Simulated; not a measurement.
## Geometry relaxation, with input and output: SiAsH5

System: SiAsH5.
Method: RKS PBE0-D4/def2-SVP.

The input holds or restrains some coordinates. Figures and captions count atoms from 1; the log counts them from 0 in places.

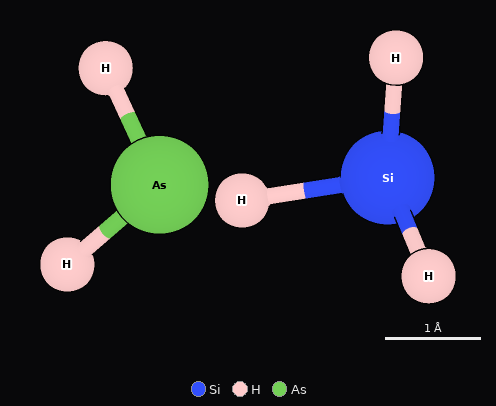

The starting structure (ball-and-stick view, seen on its broad side). Bond lengths as drawn: As–H 1.50 to 1.51 Å and H–Si 1.48 to 1.56 Å.

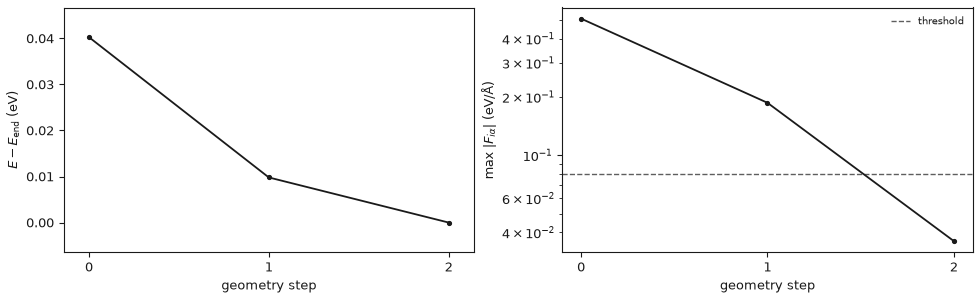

Progress of the restrained relaxation, step by step (the first geometry is step 0 here and step 1 in the log).

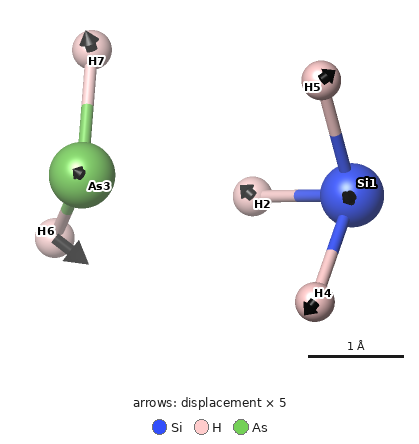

The starting structure with the displacements as black arrows, magnified 5 times (ball-and-stick view, seen at a tilt). The two geometries are laid on each other by the best rigid fit. H6 moves most after the best rigid fit: 0.092 Å. By element the largest moves are H 0.092 Å, Si 0.030 Å, As 0.026 Å. Distances before and after: Si1–H4 1.482 → 1.507 Å, As3–H6 1.507 → 1.532 Å, As3–H7 1.503 → 1.526 Å. Among the angles that change: H6–As3–H7 89.0° → 91.5°. Over 2 geometry steps the energy falls by 0.040 eV. The largest force component goes from 0.51 to 0.036 eV/Å. (Atoms are counted from 1 in the order of the input.)

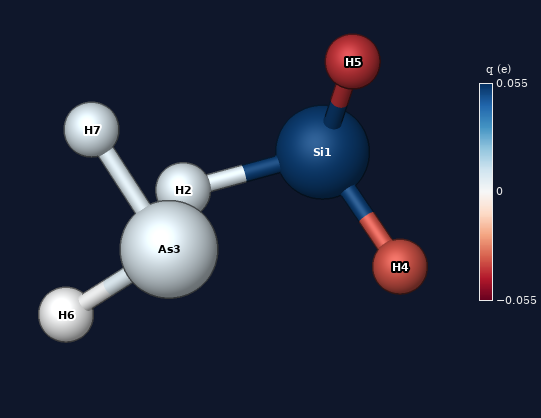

Mulliken charges, as the colour of each atom (ball-and-stick view, seen at a tilt; atoms are numbered from 1 in the order of the input). By element: Si +0.05, H −0.04 to +0.01 and As +0.01 e.

The input and output of the run follow.

### The input
```yaml
crystal:
  periodic: [false, false, false]
  atoms:
    - {symbol: Si, position_ang: [0.599800, -0.943800, 1.077900]}
    - {symbol: H, position_ang: [0.055600, -0.848400, -0.382600]}
    - {symbol: As, position_ang: [-0.677400, 0.974300, -0.636600]}
    - {symbol: H, position_ang: [-0.567800, -0.654600, 1.943300]}
    - {symbol: H, position_ang: [1.468900, 0.244600, 1.236900]}
    - {symbol: H, position_ang: [-1.389000, 0.160000, -1.685900]}
    - {symbol: H, position_ang: [0.510000, 1.067800, -1.553000]}
basis:
  gaussian: {orbitals: def2-SVP}
hamiltonian: {xc: pbe0, dispersion: d4}
relax: {f_tol: 0.08, max_steps: 120, escape_saddle: false, constraints: [{distance: [0, 1]}, {distance: [0, 2]}, {distance: [1, 2]}]}
```

Launched with:
```bash
dft run in.yaml --threads 2 --pin off --events-out ev --progress --plain --max-ram 4352MiB
```

### What the program printed
```
Functional definition: PBE0
  name "PBE0"
  cite "Adamo & Barone, J. Chem. Phys. 110, 6158 (1999) doi:10.1063/1.478522"
  cite "Perdew, Burke & Ernzerhof, Phys. Rev. Lett. 77, 3865 (1996) doi:10.1103/PhysRevLett.77.3865"
  parent pbe
  parameter a = 0.25
  parameter kappa = 0.804
  parameter beta = 0.06672455060314922
  exchange = (1 - a)*pbe_x(kappa = kappa, mu = beta*pi^2/3) + a*exact_x
  correlation = pbe_c(beta = beta)
787 factors; integrals over basis functions are off by at most 2.4e-4 eV
mean field evaluation 1: about -68776.8653 eV, gradient 1.1e1 eV
mean field evaluation 2: about -68777.0611 eV, gradient 7.6e0 eV
mean field evaluation 4: about -68777.1676 eV, gradient 9.2e-1 eV
mean field evaluation 8: about -68777.1763 eV, gradient 8.7e-3 eV
mean field -68777.17626045 eV, -2527.5146087270 hartree, gradient 1.1e-5 eV, S^2 0.000000; 0 other end points of the search recorded, 0 dependent functions left out
the calculation of the forces begins
reference -68777.17628290 eV, -2527.5146095520 hartree; 26, 26 occupied and 49, 49 virtual orbitals, 787 factors
relax step   1: F+E_penalty+E_count = -68777.28631610 eV  Δ(F+E_penalty+E_count) = +0.000e0 eV  max|allowed force component| = 5.083e-1 eV/Å  Δτ_max = 0.0000 Å  (23 SCF iters, accepted)
  distance Si 0 - H 1 held at 1.561511 Å   reaction = +3.2207e-2 eV/Å
  distance Si 0 - As 2 held at 2.872257 Å   reaction = +5.8841e-1 eV/Å
  distance H 1 - As 2 held at 1.980919 Å   reaction = -1.8121e-1 eV/Å
these checks for a lower state are left out or cut short: starts, cluster_reference, orbital_swaps, neighbouring_geometries, increment
787 factors; integrals over basis functions are off by at most 2.0e-4 eV
mean field evaluation 16: about -68777.2022 eV, gradient 3.7e-2 eV
mean field -68777.20583829 eV, -2527.5156956926 hartree, gradient 4.0e-5 eV, S^2 0.000000; 0 other end points of the search recorded, 0 dependent functions left out
the calculation of the forces begins
reference -68777.20586078 eV, -2527.5156965193 hartree; 26, 26 occupied and 49, 49 virtual orbitals, 787 factors
relax step   2: F+E_penalty+E_count = -68777.31678781 eV  Δ(F+E_penalty+E_count) = -3.047e-2 eV  max|allowed force component| = 1.869e-1 eV/Å  Δτ_max = 0.1336 Å  (23 SCF iters, accepted)
  distance Si 0 - H 1 held at 1.561511 Å   reaction = +4.1158e-3 eV/Å
  distance Si 0 - As 2 held at 2.872257 Å   reaction = +7.1381e-1 eV/Å
  distance H 1 - As 2 held at 1.980919 Å   reaction = -1.2729e-1 eV/Å
these checks for a lower state are left out or cut short: starts, cluster_reference, orbital_swaps, neighbouring_geometries, increment
787 factors; integrals over basis functions are off by at most 2.0e-4 eV
mean field -68777.21577965 eV, -2527.5160610308 hartree, gradient 2.5e-5 eV, S^2 0.000000; 0 other end points of the search recorded, 0 dependent functions left out
the calculation of the forces begins
reference -68777.21580222 eV, -2527.5160618602 hartree; 26, 26 occupied and 49, 49 virtual orbitals, 787 factors
relax step   3: F+E_penalty+E_count = -68777.32658694 eV  Δ(F+E_penalty+E_count) = -9.799e-3 eV  max|allowed force component| = 3.611e-2 eV/Å  Δτ_max = 0.0491 Å  (24 SCF iters, accepted)
  distance Si 0 - H 1 held at 1.561511 Å   reaction = -3.0800e-2 eV/Å
  distance Si 0 - As 2 held at 2.872257 Å   reaction = +6.8808e-1 eV/Å
  distance H 1 - As 2 held at 1.980919 Å   reaction = -1.4554e-1 eV/Å
787 factors; integrals over basis functions are off by at most 2.0e-4 eV
mean field evaluation 32: about -68777.2157 eV, gradient 1.4e-1 eV
mean field -68777.21577965 eV, -2527.5160610308 hartree, gradient 2.5e-5 eV, S^2 0.000000; 1 other end points of the search recorded, 0 dependent functions left out
the calculation of the forces begins
reference -68777.21580222 eV, -2527.5160618602 hartree; 26, 26 occupied and 49, 49 virtual orbitals, 787 factors
Total energy: -68777.32660951 eV, -2527.5201339531 hartree
Atom 0 at     0.576924    -0.946891     1.058776 Å, force    -0.299768     0.433770    -0.392588 eV/Å
Atom 1 at     0.062512    -0.823742    -0.410418 Å, force     0.047780    -0.139473    -0.029135 eV/Å
Atom 2 at    -0.676827     0.999500    -0.641086 Å, force     0.232098    -0.343946     0.400278 eV/Å
Atom 3 at    -0.603368    -0.646855     1.946335 Å, force    -0.016232     0.007790     0.015294 eV/Å
Atom 4 at     1.503004     0.229057     1.239775 Å, force     0.012770     0.023639     0.016181 eV/Å
Atom 5 at    -1.400243     0.084870    -1.634414 Å, force     0.028332     0.014526     0.026081 eV/Å
Atom 6 at     0.538098     1.103961    -1.558967 Å, force    -0.004980     0.003693    -0.036112 eV/Å
Dipole moment:    -0.039392     0.062119    -0.151286 e Å
```

### Trajectory as extended XYZ (Å, eV, eV/Å), 3 frames, from step=1 to step=3
```
7
Properties=species:S:1:pos:R:3:forces:R:3 step=1 energy=-68777.28632
Si    0.5998   -0.9438    1.0779   -0.2833  -0.0822  -0.6479
H     0.0556   -0.8484   -0.3826    0.0214  -0.0838  -0.1592
As   -0.6774    0.9743   -0.6366    0.1409  -0.0396   0.8363
H    -0.5678   -0.6546    1.9433   -0.3696   0.0824   0.3057
H     1.4689    0.2446    1.2369    0.3168   0.4038   0.0399
H    -1.3890    0.1600   -1.6859   -0.2544  -0.3931  -0.1603
H     0.5100    1.0678   -1.5530    0.4282   0.1125  -0.2146
7
Properties=species:S:1:pos:R:3:forces:R:3 step=2 energy=-68777.31679
Si    0.5701   -0.9547    1.0535   -0.2717   0.4332  -0.4660
H     0.0390   -0.8296   -0.4096    0.0844  -0.1404  -0.0196
As   -0.6570    1.0101   -0.6447    0.0733  -0.4623   0.4843
H    -0.5961   -0.6507    1.9496   -0.1080   0.0231   0.0671
H     1.4692    0.2389    1.2056    0.1369   0.0694   0.0578
H    -1.3870    0.0559   -1.6021    0.0891   0.1589  -0.0303
H     0.5619    1.1298   -1.5522   -0.0040  -0.0820  -0.0933
7
Properties=species:S:1:pos:R:3:forces:R:3 step=3 energy=-68777.32659
Si    0.5769   -0.9469    1.0588   -0.2998   0.4338  -0.3926
H     0.0625   -0.8237   -0.4104    0.0478  -0.1395  -0.0291
As   -0.6768    0.9995   -0.6411    0.2321  -0.3439   0.4003
H    -0.6034   -0.6469    1.9463   -0.0162   0.0078   0.0153
H     1.5030    0.2291    1.2398    0.0128   0.0236   0.0162
H    -1.4002    0.0849   -1.6344    0.0283   0.0145   0.0261
H     0.5381    1.1040   -1.5590   -0.0050   0.0037  -0.0361
```

### Results in brief

```tsv
quantity	value
outcome	converged under the restraints of the input
total energy	−68777.3266 eV
mean-field energy	−68777.2158 eV
dispersion energy	−0.1108 eV
SCF solution under orbital rotations	stable
largest force (length of the vector) at the end, held atoms and coordinates included	0.657 eV/Å
dipole moment	0.81 D
hardware	2 threads of Intel Xeon, 54 GiB of memory available, shared host
wall time	4 s (CPU time 6.9 s)
peak memory	0.18 GiB
```
